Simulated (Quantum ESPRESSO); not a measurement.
# The crystal structure of Au

Gold (Au) (space group Fm3̄m, No. 225), a = 4.091 Å. Cell and atoms were relaxed with vdW-DF in Quantum ESPRESSO.

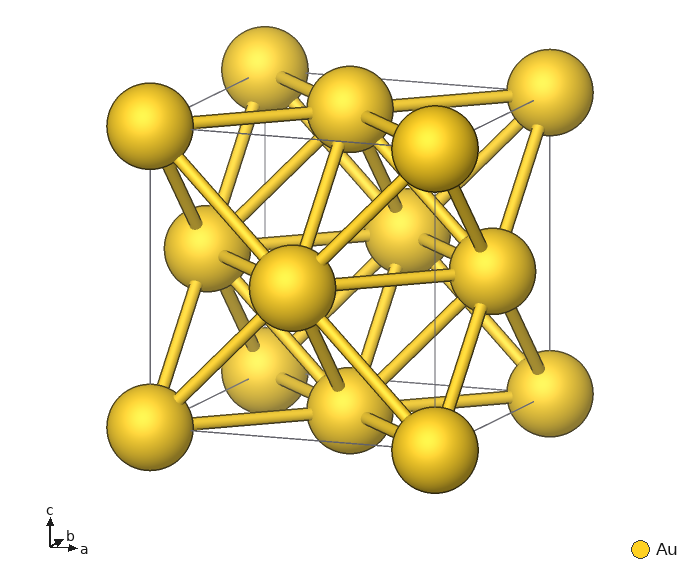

The frame is the conventional cell.

Around each Au lie twelve Au, at the corners of a regular cuboctahedron, 2.89 Å away.

With 4 formula units in a cell of 68.5 Å³ the density is 19.11 g/cm³.

The run (Quantum ESPRESSO's pw.x, cell relaxation, vdW-DF-cx, Au, 1 atom, k-mesh 12×12×12, cutoff 612.3 eV) took 15 s on 8 MPI ranks of Arm Neoverse V2, shared host.

[This study's Quantum ESPRESSO runs used version 7.5.]
